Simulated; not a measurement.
**CH₆BNS: a spread of methods and bases**

How do the results and run time of CH₆BNS respond when the settings are drawn wide?

Program: an electronic-structure code, Gaussian basis. Level of theory: the settings change from run to run. These are calculated values, not measurements.

## (1) The geometry

The structure was relaxed beforehand with PBE0-D4 in a triple-zeta def2 set.

SMILES `BSCN`, 10 atoms, charge 0, spin multiplicity 1.

Atoms are counted from 1 here; the program's logs count them from 0.

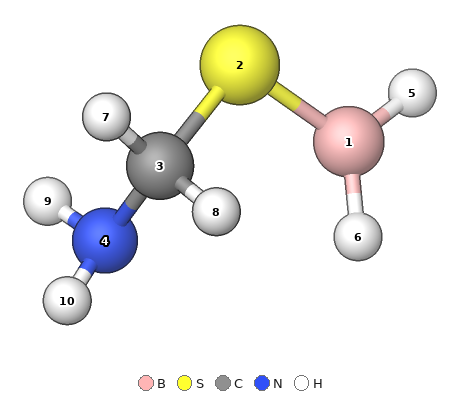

The geometry (boron pink, sulfur yellow, carbon grey, nitrogen blue, hydrogen white); atoms are numbered from 1 in the order of the file.

Geometry (Å):

```xyz
10

B    -1.1328    1.6118    0.0681
S    -1.2569   -0.0266    0.6905
C     0.4331   -0.6855    0.5132
N     0.7665   -0.9022   -0.8720
H    -2.1401    2.2505    0.0564
H    -0.0851    2.0467   -0.2976
H     0.4480   -1.5810    1.1487
H     1.1229    0.0438    0.9385
H     0.1911   -1.6303   -1.2765
H     1.7364   -1.1783   -0.9663
```

## (2) revPBE/aug-cc-pVDZ

Set apart from the defaults: D3(BJ) dispersion.

File in.yaml:

```yaml
crystal:
  periodic: [false, false, false]
  atoms:
    - {symbol: B, position_ang: [-1.132817, 1.611762, 0.068131]}
    - {symbol: S, position_ang: [-1.256941, -0.026596, 0.690463]}
    - {symbol: C, position_ang: [0.433135, -0.685501, 0.513205]}
    - {symbol: N, position_ang: [0.766470, -0.902180, -0.871967]}
    - {symbol: H, position_ang: [-2.140063, 2.250510, 0.056382]}
    - {symbol: H, position_ang: [-0.085114, 2.046726, -0.297584]}
    - {symbol: H, position_ang: [0.448002, -1.580980, 1.148738]}
    - {symbol: H, position_ang: [1.122949, 0.043833, 0.938502]}
    - {symbol: H, position_ang: [0.191063, -1.630329, -1.276518]}
    - {symbol: H, position_ang: [1.736414, -1.178346, -0.966250]}
basis:
  gaussian: {orbitals: aug-cc-pVDZ}
hamiltonian: {xc: {name: revPBE}, dispersion: d3bj}
output: {forces: true}
```

Started as:

```bash
$ dft run in.yaml --threads 2 --pin off --events-out ev --progress --plain --max-ram 4352MiB
```

The log of the run, shortened:

```text
Functional definition: revPBE
  name "revPBE"
  cite "Zhang & Yang, Phys. Rev. Lett. 80, 890 (1998) doi:10.1103/PhysRevLett.80.890"
  cite "Perdew, Burke & Ernzerhof, Phys. Rev. Lett. 77, 3865 (1996) doi:10.1103/PhysRevLett.77.3865"
[...]
1391 factors; their error is unknown
[...]
mean field -14134.13746887 eV, -519.4199715187 hartree, gradient 2.5e-5 eV, S^2 0.000000; 0 other end points of the search recorded, 0 dependent functions left out
[...]
reference -14134.13756747 eV, -519.4199751419 hartree; 20, 20 occupied and 130, 130 virtual orbitals, 1391 factors
Total energy: -14134.64909481 eV, -519.4387734249 hartree
Atom 0 at    -1.132817     1.611762     0.068131 Å, force     0.008923     0.296742    -0.103876 eV/Å
Atom 1 at    -1.256941    -0.026596     0.690463 Å, force    -0.745611    -0.313788     0.283086 eV/Å
Atom 2 at     0.433135    -0.685501     0.513205 Å, force     0.223548    -0.110135     0.182879 eV/Å
Atom 3 at     0.766470    -0.902180    -0.871967 Å, force    -0.045228     0.475185    -0.404931 eV/Å
Atom 4 at    -2.140063     2.250510     0.056382 Å, force    -0.317138     0.196809    -0.003171 eV/Å
Atom 5 at    -0.085114     2.046726    -0.297584 Å, force     0.322768     0.121633    -0.112278 eV/Å
Atom 6 at     0.448002    -1.580980     1.148738 Å, force     0.004735    -0.388085     0.283970 eV/Å
Atom 7 at     1.122949     0.043833     0.938502 Å, force     0.322890     0.301727     0.166526 eV/Å
Atom 8 at     0.191063    -1.630329    -1.276518 Å, force    -0.277831    -0.410734    -0.226043 eV/Å
Atom 9 at     1.736414    -1.178346    -0.966250 Å, force     0.502944    -0.169355    -0.066162 eV/Å
Dipole moment:     0.377531    -0.389026     0.030397 e Å
```

Run time: 3.2 s. Hardware: 2 threads of Arm Neoverse V1, shared host.

Largest force 0.857 eV/Å, dipole 2.61 D.

## (3) SPW92/def2-TZVPD

This run has unrestricted orbitals.

Changes to in.yaml since step 2:

```diff
@@ -14,4 +14,4 @@
 basis:
-  gaussian: {orbitals: aug-cc-pVDZ}
-hamiltonian: {xc: {name: revPBE}, dispersion: d3bj}
-output: {forces: true}
+  gaussian: {orbitals: def2-TZVPD}
+magnetization: {spin_polarized: true, initial_magnetization: 0}
+hamiltonian: {xc: {name: SPW92}}
```

The command is unchanged.

The log of the run:

```text
Functional definition: SPW92
  name "SPW92"
  cite "Dirac, Proc. Camb. Phil. Soc. 26, 376 (1930) doi:10.1017/S0305004100016108"
  cite "Slater, Phys. Rev. 81, 385 (1951) doi:10.1103/PhysRev.81.385"
  cite "Perdew & Wang, Phys. Rev. B 45, 13244 (1992) doi:10.1103/PhysRevB.45.13244"
  exchange = slater_x
  correlation = pw_c
1117 factors; their error is unknown
mean field evaluation 1: about -14056.9126 eV, gradient 5.4e1 eV
mean field evaluation 2: about -13984.5177 eV, gradient 1.1e2 eV
mean field evaluation 4: about -14069.3581 eV, gradient 1.1e1 eV
mean field evaluation 8: about -14070.1003 eV, gradient 1.7e-1 eV
mean field evaluation 16: about -14070.0717 eV, gradient 4.3e-3 eV
mean field -14070.07174987 eV, -517.0655997705 hartree, gradient 4.6e-5 eV, S^2 0.000000; 0 other end points of the search recorded, 0 dependent functions left out
reference -14070.07180967 eV, -517.0656019683 hartree; 20, 20 occupied and 191, 191 virtual orbitals, 1117 factors
Total energy: -14070.07180967 eV, -517.0656019683 hartree
```

Run time: 2.7 s. Hardware: 2 threads of Arm Neoverse V1, shared host; peak memory 0.28 GiB.

⟨S²⟩ 0.000.

## (4) PBE0-DH/6-31++G**

Changes to in.yaml since step 3:

```diff
@@ -14,4 +14,3 @@
 basis:
-  gaussian: {orbitals: def2-TZVPD}
-magnetization: {spin_polarized: true, initial_magnetization: 0}
-hamiltonian: {xc: {name: SPW92}}
+  gaussian: {orbitals: "6-31++G**"}
+hamiltonian: {xc: {name: PBE0-DH}}
```

Same command.

The log of the run, shortened:

```text
Functional definition: PBE0-DH
  name "PBE0-DH"
  cite "Brémond & Adamo, J. Chem. Phys. 135, 024106 (2011) doi:10.1063/1.3604569"
  cite "Perdew, Burke & Ernzerhof, Phys. Rev. Lett. 77, 3865 (1996) doi:10.1103/PhysRevLett.77.3865"
[...]
1050 factors; integrals over basis functions are off by at most 1.0e-3 eV
[...]
mean field -14125.43650495 eV, -519.1002169923 hartree, gradient 4.3e-6 eV, S^2 0.000000; 0 other end points of the search recorded, 0 dependent functions left out
8 core orbitals not correlated: weight in the atoms' cores, before any rotation towards them, 1.000 or more for the frozen orbitals, at most 0.000 for the correlated occupied ones
reference -14125.43655386 eV, -519.1002187894 hartree; 12, 12 occupied and 96, 96 virtual orbitals, 1050 factors
second order -18.21319884 eV of doubles, -0.00000000 eV of singles
Total energy: -14127.71320371 eV, -519.1838841284 hartree
```

Run time: 3.2 s. Hardware: 2 threads of Arm Neoverse V1, shared host.

## (5) revPBE0/cc-pVTZ-DK

Set apart from the defaults: charge +1, multiplicity 2, restricted open-shell orbitals, atoms shaken by 0.03 Å, D3(BJ) with three-body dispersion, high accuracy.

File in.yaml:

```yaml
crystal:
  periodic: [false, false, false]
  atoms:
    - {symbol: B, position_ang: [-1.139197, 1.571557, 0.045236]}
    - {symbol: S, position_ang: [-1.187925, 0.007097, 0.714354]}
    - {symbol: C, position_ang: [0.463814, -0.676417, 0.508652]}
    - {symbol: N, position_ang: [0.726398, -0.926885, -0.761156]}
    - {symbol: H, position_ang: [-2.100193, 2.263142, 0.039620]}
    - {symbol: H, position_ang: [-0.080805, 1.998272, -0.315009]}
    - {symbol: H, position_ang: [0.445672, -1.597158, 1.126184]}
    - {symbol: H, position_ang: [1.133252, 0.014475, 0.867120]}
    - {symbol: H, position_ang: [0.215716, -1.610467, -1.259973]}
    - {symbol: H, position_ang: [1.782378, -1.188583, -1.004663]}
basis:
  gaussian: {orbitals: cc-pVTZ-DK}
total_charge: 1
magnetization: {spin_polarized: false, initial_magnetization: 1}
hamiltonian: {xc: {name: revPBE0}, dispersion: d3bjatm}
accuracy: high
```

The command is unchanged.

The log of the run, shortened:

```text
Functional definition: revPBE0
  name "revPBE0"
  cite "Zhang & Yang, Phys. Rev. Lett. 80, 890 (1998) doi:10.1103/PhysRevLett.80.890"
  cite "Adamo & Barone, J. Chem. Phys. 110, 6158 (1999) doi:10.1063/1.478522"
  cite "Perdew, Burke & Ernzerhof, Phys. Rev. Lett. 77, 3865 (1996) doi:10.1103/PhysRevLett.77.3865"
[...]
3730 factors; integrals over basis functions are off by at most 5.0e-9 eV
[...]
mean field -14156.23873207 eV, -520.2321779603 hartree, gradient 3.1e-8 eV, S^2 0.750000; 6 other end points of the search recorded, 0 dependent functions left out
reference -14156.23873573 eV, -520.2321780947 hartree; 20, 19 occupied and 188, 189 virtual orbitals, 3730 factors
Total energy: -14156.68478143 eV, -520.2485699718 hartree
Relativity: scalar
```

Run time: 34 s. Hardware: 2 threads of Arm Neoverse V1, shared host; peak memory 1.4 GiB.

## (6) HSE06/aug-cc-pVTZ

Options: coordinates scaled by 0.96, finite nuclei.

File in.yaml:

```yaml
crystal:
  periodic: [false, false, false]
  atoms:
    - {symbol: B, position_ang: [-1.087504, 1.547291, 0.065405]}
    - {symbol: S, position_ang: [-1.206664, -0.025532, 0.662845]}
    - {symbol: C, position_ang: [0.415809, -0.658081, 0.492676]}
    - {symbol: N, position_ang: [0.735811, -0.866093, -0.837089]}
    - {symbol: H, position_ang: [-2.054460, 2.160489, 0.054127]}
    - {symbol: H, position_ang: [-0.081710, 1.964857, -0.285680]}
    - {symbol: H, position_ang: [0.430082, -1.517741, 1.102788]}
    - {symbol: H, position_ang: [1.078031, 0.042080, 0.900962]}
    - {symbol: H, position_ang: [0.183421, -1.565115, -1.225458]}
    - {symbol: H, position_ang: [1.666958, -1.131213, -0.927600]}
basis:
  gaussian: {orbitals: aug-cc-pVTZ, nuclear_model: gaussian}
hamiltonian: {xc: {name: HSE06}}
output: {forces: true}
```

Same command.

The log of the run, shortened:

```text
Functional definition: HSE06
  name "HSE06"
  cite "Heyd, Scuseria & Ernzerhof, J. Chem. Phys. 118, 8207 (2003) doi:10.1063/1.1564060"
  cite "Krukau, Vydrov, Izmaylov & Scuseria, J. Chem. Phys. 125, 224106 (2006) doi:10.1063/1.2404663"
  cite "Heyd & Scuseria, J. Chem. Phys. 120, 7274 (2004) doi:10.1063/1.1668634"
  cite "Ernzerhof & Perdew, J. Chem. Phys. 109, 3313 (1998) doi:10.1063/1.476928"
  cite "Perdew, Burke & Ernzerhof, Phys. Rev. Lett. 77, 3865 (1996) doi:10.1103/PhysRevLett.77.3865"
  parent pbe
[...]
  # The whole range is PBE's own exchange, as in plane waves. The composition of these papers is wPBEh.
[...]
1381 factors; their error is unknown
141 factors; integrals over basis functions are off by at most 1.5e-6 eV
[...]
Atom 0 at    -1.087504     1.547291     0.065405 Å, force    -0.066963     0.848410    -0.297942 eV/Å
Atom 1 at    -1.206664    -0.025532     0.662845 Å, force    -1.870152    -1.188620     0.984686 eV/Å
Atom 2 at     0.415809    -0.658081     0.492676 Å, force    -0.115096     0.016435     0.567696 eV/Å
Atom 3 at     0.735811    -0.866093    -0.837089 Å, force    -0.014560     1.201161    -1.212812 eV/Å
Atom 4 at    -2.054460     2.160489     0.054127 Å, force    -1.049728     0.735983    -0.042443 eV/Å
Atom 5 at    -0.081710     1.964857    -0.285680 Å, force     1.110194     0.504417    -0.398420 eV/Å
Atom 6 at     0.430082    -1.517741     1.102788 Å, force     0.131760    -1.345331     0.990626 eV/Å
Atom 7 at     1.078031     0.042080     0.900962 Å, force     1.080754     1.084033     0.751686 eV/Å
Atom 8 at     0.183421    -1.565115    -1.225458 Å, force    -1.155359    -1.382145    -0.989235 eV/Å
Atom 9 at     1.666958    -1.131213    -0.927600 Å, force     1.949151    -0.474344    -0.353843 eV/Å
Dipole moment:     0.387790    -0.399842     0.030830 e Å
```

Wall time 13 s (2 threads of Arm Neoverse V1, shared host); peak memory 1.2 GiB.

Largest force 2.425 eV/Å, dipole 2.68 D.

(Continued in part 2 of 2.)
